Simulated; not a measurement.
# Single-point calculation, with input and output: C₃N₆O₃W

- system: C₃N₆O₃W (fac-W(N2)3(CO)3)
- method: RKS PBE0-D4/def2-TZVP

The geometry comes from this level: PBE-D4/def2-SVP. Figures and captions count atoms from 1; the log counts them from 0 in places.

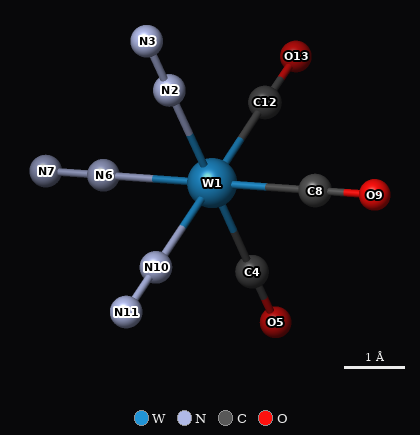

**Figure 1.** The structure (ball-and-stick view, seen at a tilt; atoms are numbered from 1 in the order of the input). Sticks mark near contacts.

Input:
```yaml
crystal:
  periodic: [false, false, false]
  atoms:
    - {symbol: W, position_ang: [-0.016093, -0.016272, -0.016390]}
    - {symbol: N, position_ang: [0.001730, 0.006889, 2.108865]}
    - {symbol: N, position_ang: [0.010766, 0.018438, 3.235885]}
    - {symbol: C, position_ang: [-0.022683, -0.028249, -2.038297]}
    - {symbol: O, position_ang: [-0.034279, -0.043187, -3.201094]}
    - {symbol: N, position_ang: [2.108645, 0.024525, 0.021034]}
    - {symbol: N, position_ang: [3.235394, 0.045738, 0.040315]}
    - {symbol: C, position_ang: [-2.037690, -0.044744, -0.041580]}
    - {symbol: O, position_ang: [-3.200174, -0.068903, -0.064010]}
    - {symbol: N, position_ang: [-0.001908, 2.108901, 0.015725]}
    - {symbol: N, position_ang: [0.005000, 3.235874, 0.032157]}
    - {symbol: C, position_ang: [-0.019437, -2.038122, -0.036537]}
    - {symbol: O, position_ang: [-0.029263, -3.200868, -0.056082]}
basis:
  gaussian: {orbitals: def2-TZVP, fitting: {mean_field: def2-universal-jkfit}, initial_orbitals: start.molden}
hamiltonian: {xc: pbe0, dispersion: d4}
scf: {omitted_lower_state_checks: [starts]}
output: {forces: true, orbitals: {seedname: orbitals}}
```

Machine: 2 CPU threads and a GPU, shared host.

Launched with:
```bash
dft run in.yaml --threads 2 --pin off --events-out ev --progress --plain --max-ram 32768MiB --backend cuda --devices 0, --max-vram 18GiB
```

Output:
```
Functional definition: PBE0
  name "PBE0"
  cite "Adamo & Barone, J. Chem. Phys. 110, 6158 (1999) doi:10.1063/1.478522"
  cite "Perdew, Burke & Ernzerhof, Phys. Rev. Lett. 77, 3865 (1996) doi:10.1103/PhysRevLett.77.3865"
  parent pbe
  parameter a = 0.25
  parameter kappa = 0.804
  parameter beta = 0.06672455060314922
  exchange = (1 - a)*pbe_x(kappa = kappa, mu = beta*pi^2/3) + a*exact_x
  correlation = pbe_c(beta = beta)
these checks for a lower state are left out or cut short: starts
1145 factors; integrals over basis functions are off by at most 8.8e-1 eV
mean field evaluation 1: about -19998.3658 eV, gradient 2.6e2 eV
mean field evaluation 2: about -20008.2404 eV, gradient 9.1e0 eV
mean field evaluation 4: about -20008.4813 eV, gradient 2.7e-1 eV
mean field evaluation 8: about -20008.4819 eV, gradient 1.7e-5 eV
mean field -20008.48188550 eV, -735.2981470558 hartree, gradient 1.7e-5 eV, S^2 0.000000; 0 other end points of the search recorded, 0 dependent functions left out
the calculation of the forces begins
reference -20008.48192428 eV, -735.2981484813 hartree; 49, 49 occupied and 363, 363 virtual orbitals, 1145 factors
Total energy: -20008.94460384 eV, -735.3151516414 hartree
Atom 0 at    -0.016093    -0.016272    -0.016390 Å, force    -0.172115    -0.175353    -0.173961 eV/Å
Atom 1 at     0.001730     0.006889     2.108865 Å, force     0.032574     0.039478     3.204011 eV/Å
Atom 2 at     0.010766     0.018438     3.235885 Å, force    -0.029891    -0.037323    -3.456839 eV/Å
Atom 3 at    -0.022683    -0.028249    -2.038297 Å, force    -0.024904    -0.029870    -1.672764 eV/Å
Atom 4 at    -0.034279    -0.043187    -3.201094 Å, force     0.011971     0.018078     2.118177 eV/Å
Atom 5 at     2.108645     0.024525     0.021034 Å, force     3.202908     0.067212     0.061117 eV/Å
Atom 6 at     3.235394     0.045738     0.040315 Å, force    -3.455683    -0.067228    -0.061025 eV/Å
Atom 7 at    -2.037690    -0.044744    -0.041580 Å, force    -1.672202    -0.042447    -0.040954 eV/Å
Atom 8 at    -3.200174    -0.068903    -0.064010 Å, force     2.117994     0.034582     0.031775 eV/Å
Atom 9 at    -0.001908     2.108901     0.015725 Å, force     0.026006     3.203678     0.053024 eV/Å
Atom 10 at     0.005000     3.235874     0.032157 Å, force    -0.023074    -3.456460    -0.052270 eV/Å
Atom 11 at    -0.019437    -2.038122    -0.036537 Å, force    -0.022347    -1.672706    -0.036765 eV/Å
Atom 12 at    -0.029263    -3.200868    -0.056082 Å, force     0.008763     2.118360     0.026474 eV/Å
Dipole moment:     0.292751     0.297176     0.297927 e Å
Checks for a lower state left out: starts
```

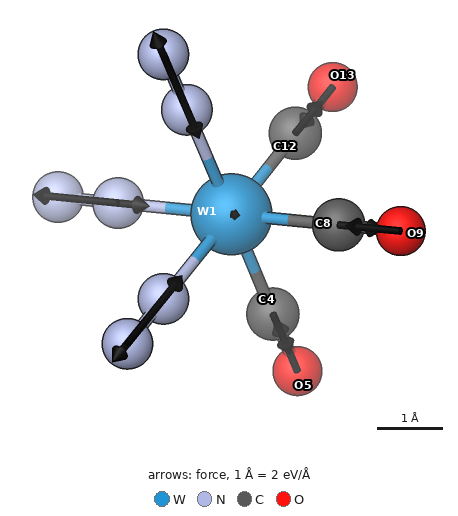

**Figure 2.** Forces on the atoms as black arrows (ball-and-stick view, seen at a tilt; atoms are numbered from 1 in the order of the input). The largest act on N3, N7, N11 (3.46 eV/Å); N2, N6, N10 (3.20 eV/Å); all 3 O atoms (2.12 eV/Å); all 3 C atoms (1.67 eV/Å). The geometry is not a stationary point of this energy.

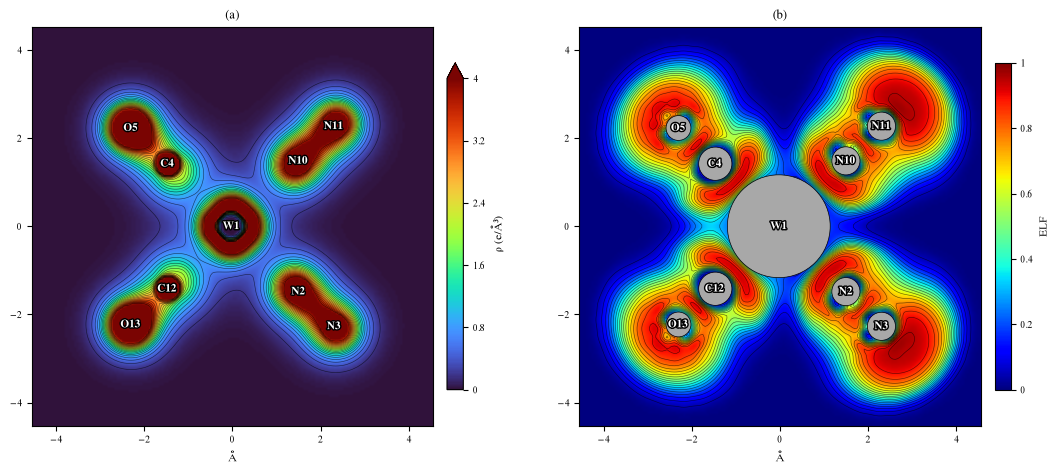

**Figure 3.** (a) electron density; (b) ELF on the plane of atoms N2, W1 and N10. Grey discs, where drawn, cover atomic cores. Atoms in the plane: W, N, C and O. N–N (1.13 Å): ρ is about 4.3 e/Å³ halfway; the ELF peaks at about 0.85 between the atoms; a double or triple bond. C–O (1.16 Å): ρ is about 3.9 e/Å³ halfway; the ELF peaks at about 0.90 between the atoms (a double or triple bond). C–W (2.02 Å): ρ is about 0.82 e/Å³ halfway; the ELF peaks at about 0.95 in the valence shell of C, 0.6 Å from its nucleus, and is about 0.20 at the midpoint. W–N (2.13 Å): ρ is about 0.56 e/Å³ halfway; the ELF peaks at about 0.90 in the valence shell of N, 0.6 Å from its nucleus, and is about 0.10 at the midpoint.

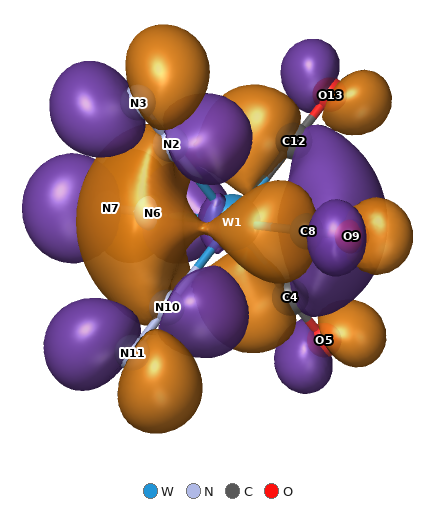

**Figure 4.** The LUMO at ±0.05 Å⁻³ᐟ² (orange and purple are the two phases), seen face on. It lies mainly on N3 (10 %), N7 (10 %), N11 (10 %), N2 (10 %) and N6 (10 %). Its energy is −2.24 eV.

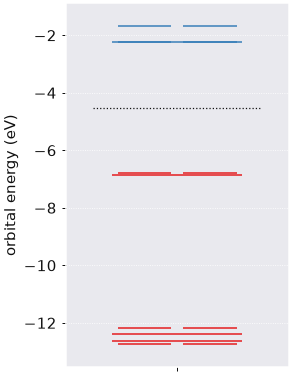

**Figure 5.** Orbital energies near the frontier; the dotted line parts filled from empty levels, and levels within 0.02 eV of each other stand side by side. Highest filled −6.79 eV, lowest empty −2.24 eV, 4.55 eV apart.

Results in brief:

| quantity | value |
| --- | --- |
| outcome | converged |
| total energy | −20008.9446 eV |
| mean-field energy | −20008.4819 eV |
| dispersion energy | −0.4627 eV |
| SCF solution under orbital rotations | stable |
| HOMO | −6.79 eV |
| LUMO | −2.24 eV |
| largest force (length of the vector) | 3.457 eV/Å |
| dipole moment | 2.46 D |
| wall time | 4.7 s (CPU time 4.8 s) |
| peak memory | 0.89 GiB |

Hardware: one NVIDIA H100 GPU, with 2 threads of AMD EPYC 7R13. The machine and GPU were shared, and the program was a development build.
